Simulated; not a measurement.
# Polarisability and absorbance of two-dimensional SiS2 (model structure), part 2 of 2

Wanted: the polarisability per area and the absorbance of a SiS2 (model structure) sheet. The cell was made here by substitution or stacking, whether or not such a phase is known.

DFT, PBE, plane-wave PAW, default files, scalar-relativistic, independent-particle optical response without local fields.

So far: Starting point; Relaxation.

## 3. Ground state and bands

First the ground state: is it a metal or has it a gap?

This step: DFT, PBE, plane-wave PAW, default files, scalar-relativistic, ground state.

The cell differs from the one that the last finished run ended in (c 29.282 → 17.710 Å).

Contents of input.yaml:

```yaml
crystal:
  lattice:
    - [3.3840845497, 0.0, 0.0]
    - [0.0, 3.3840845497, 0.0]
    - [0.0, 0.0, 17.71]
  atoms:
    - { symbol: S, position: [0.0, 0.0, 0.5764100532] }
    - { symbol: S, position: [0.5, 0.5, 0.4235899468] }
    - { symbol: Si, position: [0.0, 0.5, 0.5] }
kpoints:
  mp_grid: { grid: [8, 8, 1] }
  band_path:
    path: [[0.5, 0.5, 0.0], [0.0, 0.0, 0.0], [0.0, 0.5, 0.0], [0.5, 0.5, 0.0]]
    npoints: 20
scf:
  occupations: { method: fermi_dirac, width: 0.05 }
  n_extra_bands: 7
hamiltonian:
  xc: pbe
  pseudopotentials: { kind: paw }
output:
  forces: true
  stress: true
  populations: true
  write_bands: true
  write_density: true
  write_potential: true
  elf: true
  volumetric_format: npy
```

Launch:

```sh
> dft run input.yaml --threads 4 --pin off --max-ram 8192MiB --backend cpu --events-out ev --progress --plain --runs-dir out
```

Numbers of over 12 decimals in the logs are rounded to 6 here.

Log:

```text
[...]
Crystal: 3 atoms, lattice volume = 202.815 Å³
Basis set: ecut = 420 eV, 3963 PW (Γ), exchange–correlation on 48×48×240 points (8 copies of the dense FFT grid, shifted against one another)
Bands: 15, of which v1, the nominal top of the filled ones, is band 8 counted from 1 (7 counted from 0)
Symmetry: 8 space group operations
[...]
k-points: 15 of 64
[...]
SCF iter   1: F=—  HF=-2441.677964 eV  |F-HF|=—  |Δ(HF+E_count)|=         —  Δρ=1.24e-3  dr2=5.66e-3  ethr=1.77e-3  ⟨swp⟩=8.9  Hψ=1857  notcnv=0
[...]
SCF iter   7: F=-2441.677075 eV  HF=-2441.677075 eV  |F-HF|=4.25e-8  |Δ(HF+E_count)|=   8.00e-8  Δρ=3.49e-6  dr2=5.44e-8  ethr=6.25e-10  ⟨swp⟩=17.6  Hψ=1924  notcnv=0
SCF 1 converged in 7 iterations: F = -2441.677075 eV  dr2 = 5.44e-8
[...]
NSCF: frozen V_eff on 61 k-points
SCF converged after 7 iterations
Free energy (F): -2441.677075 eV
[...]
Internal energy: -2441.677075 eV  (E = F + TS)
E sigma→0 (E₀):  -2441.677075 eV
Fermi energy:    -1.407963 eV
[...]
--- Forces (eV/Å), atoms counted from 1 ---
  atom   1  S      0.00000000     0.00000000     0.00024629
  atom   2  S      0.00000000     0.00000000    -0.00024629
  atom   3  Si     0.00000000     0.00000000     0.00000000
  max |Σ_I F_I| component: 4.24e-27 eV/Å
--- Stress (GPa, compression-positive) ---
        0.000179       0.000000      -0.000000
        0.000000       0.000179       0.000000
       -0.000000       0.000000       0.000622
  P = ⅓ Tr σ = 0.0003 GPa (0.003 kbar)
--- Band table (eV; the first three rows and the last of 15) ---
  k-point 0: bands = [... 4 lower, -5.7057, -4.6738, -2.8062, -2.8062, -0.5853, -0.0872, 2.5450, 3.0262, ... 3 higher]
  k-point 1: bands = [... 4 lower, -5.6369, -4.6569, -3.2895, -2.7387, -0.2949, 0.8476, 2.8048, 2.8948, ... 3 higher]
  k-point 2: bands = [... 4 lower, -5.4611, -5.0766, -3.8728, -2.5640, -0.0388, 1.9268, 2.9222, 3.4054, ... 3 higher]
  k-point 14: bands = [... 4 lower, -5.7113, -5.6118, -5.6118, -4.1481, 0.3953, 0.5795, 0.5795, 4.0012, ... 3 higher]
--- Löwdin populations: 3 sites ---
  site symbol       q [e]
     0      S      6.2336
     1      S      6.2336
     2     Si      3.2954
  spilling = 0.014840 (of n_electrons = 16.000000)
```

Run time: 3 s. Hardware: 4 threads of Intel Xeon Platinum 8259CL at 2.50GHz (Skylake/Cascade Lake), shared host; peak memory 0.5 GiB.

Read-outs, printed or worked out from the files:

| Item | Value |
| --- | --- |
| free energy | -2441.6771 eV |
| Fermi energy | -1.408 eV |
| gap by band count | 1.694 eV |
| electrons | 16 |
| symmetry operations | 8 |
| gap on the path | 1.694 eV |
| least direct gap on the path | 2.221 eV |

There is a gap, 1.69 eV on the path, so no carriers' term is needed.

The electronic bands at the labelled points (eV, zero at the Fermi level; v1 is the highest filled band, c1 the lowest empty one):

| point | v4 | v3 | v2 | v1 | c1 | c2 | c3 | c4 |
| --- | --- | --- | --- | --- | --- | --- | --- | --- |
| M | -4.30 | -4.20 | -4.20 | -2.74 | 1.80 | 1.99 | 1.99 | 5.41 |
| Γ | -4.30 | -3.27 | -1.40 | -1.40 | 0.82 | 1.32 | 3.95 | 4.43 |
| X | -4.00 | -3.78 | -3.01 | -0.87 | 1.50 | 3.42 | 4.01 | 4.26 |
| M | -4.30 | -4.20 | -4.20 | -2.74 | 1.80 | 1.99 | 1.99 | 5.41 |

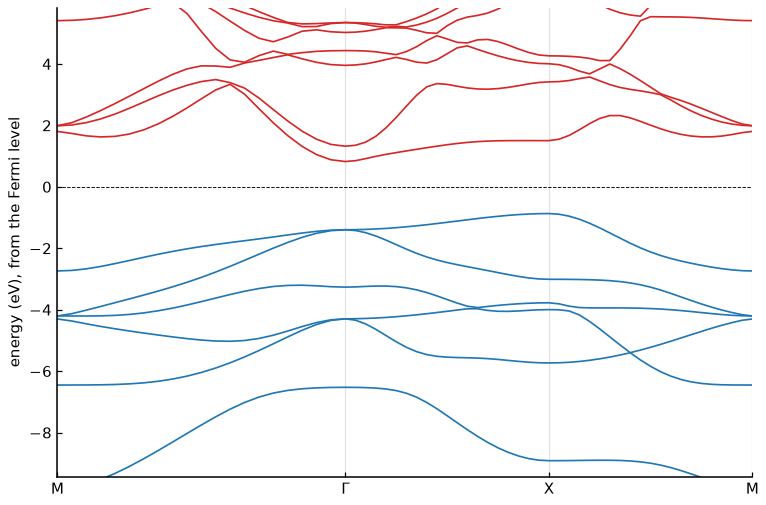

Electronic bands along the path; lines of filled and empty bands in two colours.

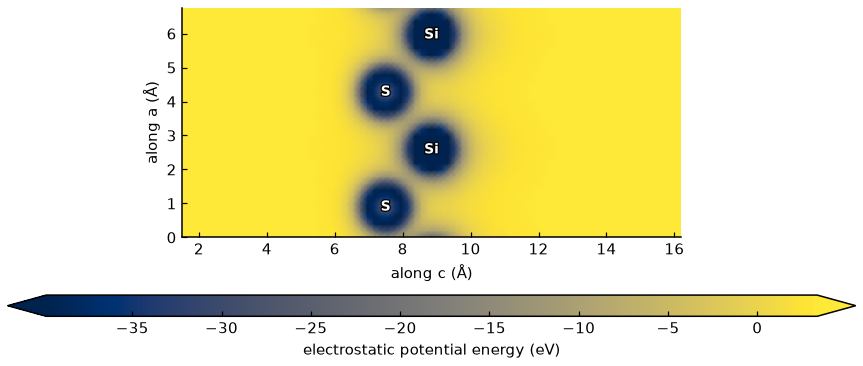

Electrostatic potential energy in the ca plane at fractional y = 0.500, with atoms of S and Si within 0.2 Å of it. With pseudopotentials it is smooth inside the atoms' cores, unlike the true potential. The map starts off the cell's origin, so that atoms lie inside it. The far vacuum is left out of the map.

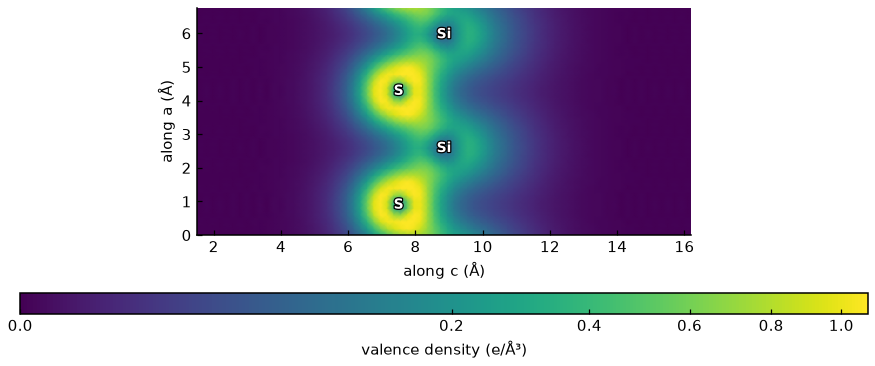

Valence density in the ca plane at fractional y = 0.500, with atoms of S and Si within 0.2 Å of it. It is the smooth field of the valence electrons, not physical close to the nuclei. The map starts off the cell's origin, so that atoms lie inside it. The colour scale is stretched toward low values. The far vacuum is left out of the map.

## 4. Spectrum

With the density converged, the vertical transitions are summed over the zone.

This step: DFT, PBE, plane-wave PAW, default files, scalar-relativistic, independent-particle optical response without local fields.

input.yaml, the sections that differ from step 3:

```yaml
kpoints:
  mp_grid: { grid: [8, 8, 1] }
scf:
  occupations: { method: fixed }
output:
  optics:
    e_range: [0, 12]
    de: 0.05
    sigma: 0.1
    nscf_kmesh: { grid: [14, 14, 1] }
    bands: { spectra_wanted_up_to: 12 }
# crystal, hamiltonian: as in step 3
```

Log:

```text
[...]
Crystal: 3 atoms, lattice volume = 202.815 Å³
Basis set: ecut = 420 eV, 3963 PW (Γ)
Bands: 12, of which v1, the nominal top of the filled ones, is band 8 counted from 1 (7 counted from 0)
Symmetry: 8 space group operations
[...]
k-points: 15 of 64
[...]
SCF iter   1: F=—  HF=-2441.678479 eV  |F-HF|=—  |Δ(HF+E_count)|=         —  Δρ=1.21e-3  dr2=5.59e-3  ethr=1.77e-3  ⟨swp⟩=5.5  Hψ=1199  notcnv=0  defer=25
[...]
SCF iter  10: F=-2441.677206 eV  HF=-2441.677206 eV  |F-HF|=9.09e-12  |Δ(HF+E_count)|=  3.37e-11  Δρ=1.06e-8  dr2=3.45e-13  ethr=1.00e-12  ⟨swp⟩=6.9  Hψ=1127  notcnv=0
SCF 1 converged in 10 iterations: F = -2441.677206 eV  dr2 = 3.45e-13
[...]
output.optics: what the bands over the 37 summed would add to eps1, eps2 and the energy-loss function is held between a lower and an upper bound (9 Lanczos steps). eps1, eps2 and their loss function (loss_summed_bands) are given on every row as the summed bands alone make them. Along an axis, on a row where the two bounds hold the loss function to about 1 % of the greater of itself and 0.5 % of |1/eps|, its cell (loss_completed) is given, with the completed eps1 and eps2 that it is formed of (a cell that is left empty reads nan in the table and null in the record). The two bounds hold it so along every axis on all 241 rows up to 12.000 eV. [rest of the remark cut]
SCF converged after 10 iterations
Free energy (F): -2441.677206 eV
[...]
Internal energy: -2441.677206 eV  (E = F + TS)
E sigma→0 (E₀):  -2441.677206 eV
Fermi energy:    -2.279287 eV
[...]
--- Band table (eV; the first three rows and the last of 15) ---
  k-point 0: bands = [... 4 lower, -5.7055, -4.6736, -2.8061, -2.8061, -0.5851, -0.0869, 2.5448, 3.0285]
  k-point 1: bands = [... 4 lower, -5.6367, -4.6567, -3.2893, -2.7385, -0.2946, 0.8479, 2.8050, 2.8953]
  k-point 2: bands = [... 4 lower, -5.4609, -5.0764, -3.8726, -2.5638, -0.0385, 1.9271, 2.9228, 3.4056]
  k-point 14: bands = [... 4 lower, -5.7111, -5.6116, -5.6116, -4.1479, 0.3954, 0.5797, 0.5797, 4.0014]
```

The job ended after 12 s (4 threads; peak memory 0.79 GiB; 45 s of CPU time).

Read-outs, printed or worked out from the files:

| Property | Result |
| --- | --- |
| static polarisability along x | 2.242 Å |
| onset (0.5 % absorbance, or the direct gap if higher) | 3.984 eV |
| strongest absorbance peak | 5.405 eV |
| peak absorbance | 29.57 % |
| least direct gap on the mesh | 2.221 eV |
| bands summed | 37 |
| spectra valid up to | 16.65 eV |
| program's estimate of the k-sum error in Im epsilon | 0.05 % |
| electrons in the f-sum | 13.01 |

The absorbance of the free sheet, E ∥ x or y has structure finer than the step of the table below, so its rows give means over 0.5 eV, whole bins alone (the curve runs from 0 to 12 eV). Peaks (eV: height): 5.40: 29.6, 8.10: 19.1.

Absorbance of the free sheet, E ∥ x or y against photon energy; means over each step:

| photon energy (eV) | absorbance of the free sheet, E ∥ x or y (%) |
| --- | --- |
| 1.5 | 0 |
| 2.0 | 0.00609 |
| 2.5 | 0.215 |
| 3.0 | 0.195 |
| 3.5 | 0.134 |
| 4.0 | 0.852 |
| 4.5 | 1.67 |
| 5.0 | 11.0 |
| 5.5 | 23.5 |
| 6.0 | 16.0 |
| 6.5 | 11.1 |
| 7.0 | 8.75 |
| 7.5 | 11.9 |
| 8.0 | 15.8 |
| 8.5 | 14.1 |
| 9.0 | 13.4 |
| 9.5 | 12.6 |
| 10.0 | 8.82 |
| 10.5 | 7.83 |
| 11.0 | 8.65 |
| 11.5 | 6.27 |

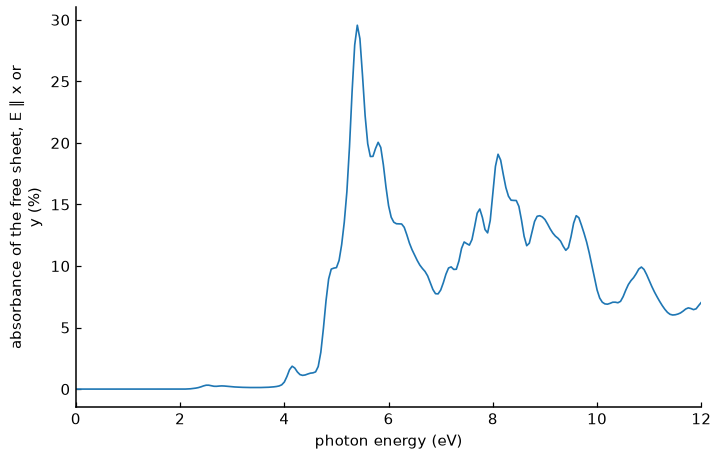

Absorbance of the free sheet, E ∥ x or y against photon energy.

The Im polarisability per area, E ∥ x or y has structure finer than the step of the table below, so its rows give means over 0.5 eV, whole bins alone (the curve runs from 0 to 12 eV). Peaks (eV: height): 5.40: 12.8, 8.10: 4.64.

Table of Im polarisability per area, E ∥ x or y by photon energy; means over each step:

| photon energy (eV) | Im polarisability per area, E ∥ x or y (Å) |
| --- | --- |
| 1.5 | 0 |
| 2.0 | 0.00434 |
| 2.5 | 0.133 |
| 3.0 | 0.103 |
| 3.5 | 0.0601 |
| 4.0 | 0.332 |
| 4.5 | 0.592 |
| 5.0 | 3.97 |
| 5.5 | 9.24 |
| 6.0 | 5.10 |
| 6.5 | 3.04 |
| 7.0 | 2.16 |
| 7.5 | 2.84 |
| 8.0 | 3.73 |
| 8.5 | 3.07 |
| 9.0 | 2.71 |
| 9.5 | 2.40 |
| 10.0 | 1.54 |
| 10.5 | 1.28 |
| 11.0 | 1.36 |
| 11.5 | 0.916 |

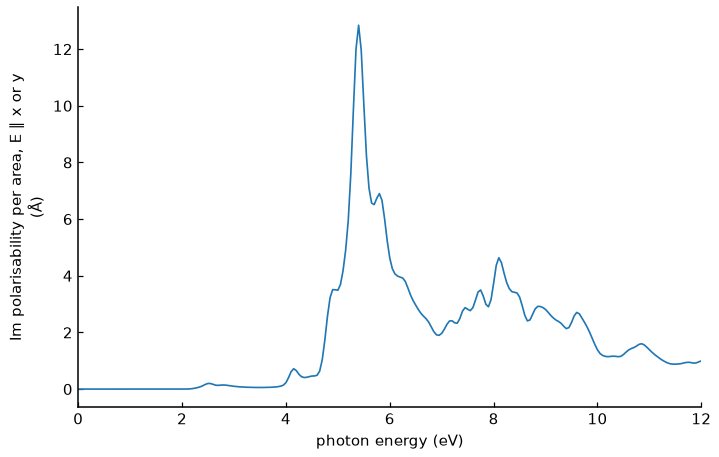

Im polarisability per area, E ∥ x or y against photon energy.

Table of Re polarisability per area, E ∥ x or y by photon energy:

| photon energy (eV) | Re polarisability per area, E ∥ x or y (Å) |
| --- | --- |
| 0 | 2.24 |
| 1 | 2.30 |
| 2 | 2.54 |
| 3 | 2.85 |
| 4 | 4.27 |
| 5 | 6.82 |
| 6 | -1.83 |
| 7 | 0.187 |
| 8 | 0.942 |
| 9 | -1.37 |
| 10 | -2.06 |
| 11 | -1.59 |
| 12 | -1.32 |

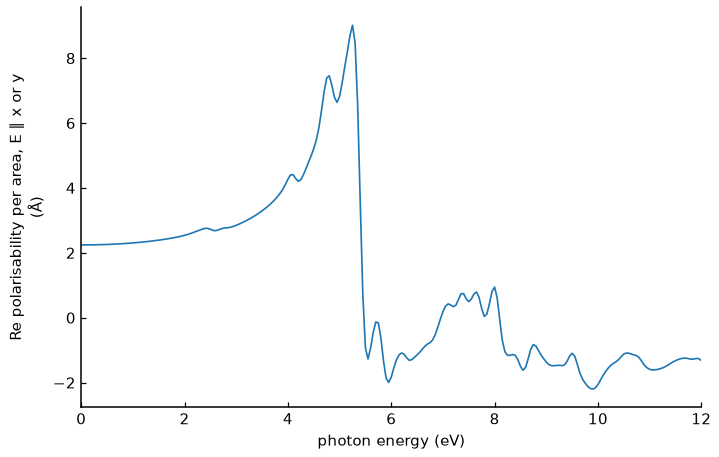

Re polarisability per area, E ∥ x or y, plotted against photon energy.

## 5. Static response with local fields

A static field by perturbation theory: the induced potential is included, and the Born charges come with it.

This step: DFT, PBE, plane-wave PAW, default files, scalar-relativistic, static field response by perturbation theory with local fields.

input.yaml, the sections that differ from step 4:

```yaml
crystal:
  lattice:
    - [3.3840845497, 0.0, 0.0]
    - [0.0, 3.3840845497, 0.0]
    - [0.0, 0.0, 17.71]
  atoms:
    - { symbol: S, position: [0.0, 0.0, 0.5764100532] }
    - { symbol: S, position: [0.5, 0.5, 0.4235899468] }
    - { symbol: Si, position: [0.0, 0.5, 0.5] }
  periodic: [true, true, false]
dielectric: {}
# kpoints, scf, hamiltonian: as in step 4
# output: removed
```

Log:

```text
[...]
Warning: crystal.symmetry: narrowed to the stabiliser of the run's FFT grids — unitary ops 8 → 4. A dielectric: run reduces its k-points by its symmetry operations and, unless it solves one direction alone, fills in the field directions that it does not solve by them, which is exact only for operations that map its FFT grids onto themselves: under any other, a row that it fills in would bear another direction's share of the grids' error, or an atom's Born charges a like atom's. Excluded: 4 operations. The run can therefore solve more perturbations, solve them on more k-points, or both, and cost more. [rest of the remark cut]
[...]
Crystal: 3 atoms, lattice volume = 334.547 Å³
Basis set: ecut = 420 eV, 6521 PW (Γ), exchange–correlation on 48×48×400 points (8 copies of the dense FFT grid, shifted against one another)
Bands: 12, of which v1, the nominal top of the filled ones, is band 8 counted from 1 (7 counted from 0)
Symmetry: 8 space group operations
k-points: 34 of 64 (irreducible under 1 space group operation, time reversal used)
[...]
SCF iter   1: F=—  HF=-2441.678020 eV  |F-HF|=—  |Δ(HF+E_count)|=         —  Δρ=9.75e-4  dr2=5.23e-3  ethr=1.77e-3  ⟨swp⟩=7.2  Hψ=3125  notcnv=0  defer=63
[...]
SCF iter   9: F=-2441.677074 eV  HF=-2441.677074 eV  |F-HF|=3.18e-12  |Δ(HF+E_count)|=  1.60e-10  Δρ=2.75e-8  dr2=4.63e-12  ethr=1.00e-12  ⟨swp⟩=13.6  Hψ=3161  notcnv=0
SCF 1 converged in 9 iterations: F = -2441.677074 eV  dr2 = 4.63e-12
[...]
DFPT response loops at Γ: preconditioner auto → none (the input reference at scf.mixing.eps_inf says where Resta's filter doesn't serve); β = 0.50; Broyden in place of MSR1
── the response to a field inside a basis, on 10×10×1 k-points: an SCF that follows is theirs, and a resumed run solves both again ──
Bands: 9, of which v1, the nominal top of the filled ones, is band 8 counted from 1 (7 counted from 0)
k-points: 25 of 100 (irreducible under 4 space group operations)
[...]
Eigensolver: Dense (25 Hₖ)
SCF iter   1: F=—  HF=-2441.676553 eV  |F-HF|=—  |Δ(HF+E_count)|=         —  Δρ=3.53e-5  dr2=1.20e-6  ethr=1.00e-1
[...]
SCF iter   4: F=-2441.676554 eV  HF=-2441.676554 eV  |F-HF|=3.07e-10  |Δ(HF+E_count)|=   4.05e-8  Δρ=9.88e-7  dr2=2.42e-9  ethr=1.54e-9
SCF 1 converged in 4 iterations: F = -2441.676554 eV  dr2 = 2.42e-9
[...]
SCF converged after 9 iterations
Free energy (F): -2441.677074 eV
[...]
Internal energy: -2441.677074 eV  (E = F + TS)
E sigma→0 (E₀):  -2441.677074 eV
Fermi energy:    -5.612897 eV
[...]
--- Band table (eV; the first three rows and the last of 34) ---
  k-point 0: bands = [... 4 lower, -9.0391, -8.0072, -6.1397, -6.1397, -3.9187, -3.4206, -0.7729, -0.3704]
  k-point 1: bands = [... 4 lower, -8.9703, -7.9903, -6.6229, -6.0721, -3.6283, -2.4858, -0.5255, -0.4382]
  k-point 2: bands = [... 4 lower, -8.7945, -8.4100, -7.2063, -5.8974, -3.3722, -1.4069, -0.4087, 0.0720]
  k-point 33: bands = [... 4 lower, -9.0447, -8.9452, -8.9452, -7.4816, -2.9382, -2.7540, -2.7540, 0.6678]
--- Dielectric response (ions clamped): 3 representative field directions + reference, inside a basis on a mesh of 100 k-points (Σ response iterations 15) ---
  ε∞ (high-frequency dielectric tensor):
        1.849747     0.000000    -0.000000
        0.000000     1.849747     0.000000
       -0.000000     0.000000     1.149185
  α∞ (the layer's polarisability for a field applied outside it; Å, Gaussian; ε∞ is over the cell's 29.213 Å):
        1.975396     0.000000    -0.000000
        0.000000     1.975396     0.000000
       -0.000000     0.000000     0.346808
  Born effective charges Z* (e; rows j = field, columns β = displacement):
    site 0:
        -0.85671    0.00000   -0.00000
         0.00000   -2.55866    0.00000
        -0.00000    0.00000   -0.15288
    site 1:
        -2.55866    0.00000    0.00000
         0.00000   -0.85671    0.00000
        -0.00000    0.00000   -0.15288
    site 2:
         3.41537    0.00000    0.00000
         0.00000    3.41537    0.00000
         0.00000    0.00000    0.30576
  Z* charge neutrality: 7.820e-3 e pre-enforcement
  solved inside a basis spanned on kpoints, on 10×10×1 k-points, its susceptibility summed on 14×14×1: ε∞ is read to err by 4.6e-3, Z* by 3.1e-2 e (field_mesh: kpoints solves on kpoints); Z* is corrected for what the basis lacks
```

It took 28 s on 4 threads; peak memory 1.1 GiB.

Numbers from this step:

```
static polarisability along x : 1.975 Å
```

Polarisability per area with local fields (Å):

```
1.98 0.00 0.00
0.00 1.98 0.00
0.00 0.00 0.35
```

Diagonal elements. Born, by row:

| atom | Z*xx (e) | Z*yy (e) | Z*zz (e) |
| --- | --- | --- | --- |
| S1 | -0.857 | -2.559 | -0.153 |
| S2 | -2.559 | -0.857 | -0.153 |
| Si3 | 3.415 | 3.415 | 0.306 |

The principal values of the polarisability per area with local fields are 0.35, 1.98 and 1.98 Å.

## 6. Outcome

```json
{"gap on the path": "1.69 eV", "least direct gap on the path": "2.22 eV", "static polarisability along x": "2.24 Å", "onset (0.5 % absorbance, or the direct gap if higher)": "3.98 eV", "strongest absorbance peak": "5.40 eV", "peak absorbance": "29.6 %", "static polarisability along x (static response with local fields)": "1.98 Å"}
```

At this level (PBE, independent particles) the SiS2 sheet has a static in-plane polarisability of 2.24 Å (1.98 Å with local fields) and absorbs 0.0 % of green light at normal incidence. The gap is indirect (1.69 eV), so absorption without phonons can begin only at the direct gap of 2.22 eV. The absorbance passes 0.5 % only at 3.98 eV, 1.76 eV above the least direct gap: the lowest transitions are weak or forbidden for this polarisation, or few states take part. In the base run the highest peak of the absorbance is 29.6 % of normally incident light, at 5.40 eV (E ∥ x, up to 12 eV). With local fields and the functional's kernel the static response is 1.98 against 2.24 for independent particles (-12 %). In the base spectrum excitons and phonon-assisted transitions are missing, and so are local fields; PBE gaps are as a rule too small, which pulls the onset down and the polarisability up. In the base run ε includes the program's bounded estimate of what the bands above those summed add. In the base run the cell is 17.7 Å high, and the in-plane polarisability is (ε − 1) times that height over 4π; a run in another cell uses its own height.

[Logs are printed without paths, hosts, clocks, repeated set-up lines and the standing remarks that a program may print on its own settings, such as how far it seeks lower states.]

[Hosts, paths, dates, database ids (printed as entryN), source tags and the programs' standing remarks are cut or masked in the printed files.]
